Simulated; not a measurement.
# Second-order quadrupolar lines: ³³S in ZnS

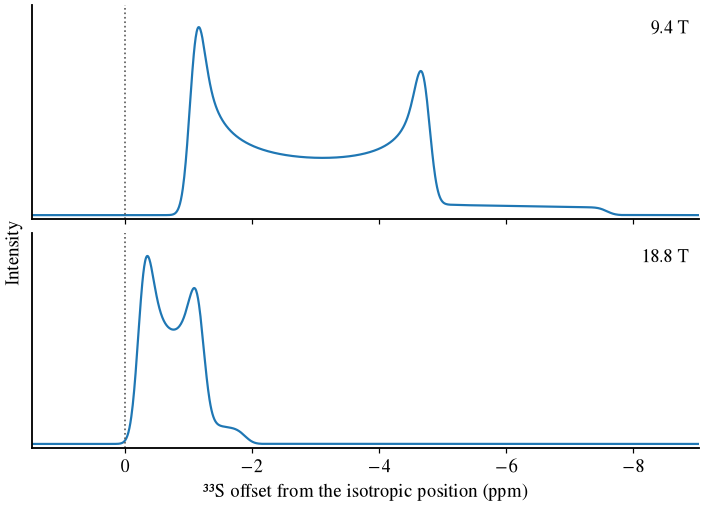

Wurtzite-2H (ZnS), hexagonal, space group P6₃mc (No. 186). The field gradients at the nuclei come from a PBE calculation by the program. ³³S has spin 3/2. Drawn is its central transition under fast spinning, to second order in the quadrupolar coupling, with 0.25 ppm of broadening; dotted lines mark the isotropic shift.

| site | neighbours | atoms in the computed cell | C_Q (MHz) | η |
| --- | --- | --- | --- | --- |
| S | four Zn at 2.33 Å | 2 | 0.34 | 0.00 |

The steps and horns of the line aren't separate sites; they belong to crystallites turned differently against the field. The second-order effect pulls the line to the right of its isotropic position, the centre of gravity of S by 3.0 ppm at 9.4 T and by 0.8 ppm at 18.8 T. In ppm it falls with the square of the field, so the line also narrows by the same factor, 4.0.

Cost of the run (SCF and fields at the nuclei, PBE, ZnS, 4 atoms, k-mesh 8×8×5, cutoff 420 eV): 1.4 s of wall time on 4 threads of Arm Neoverse V2, shared host.
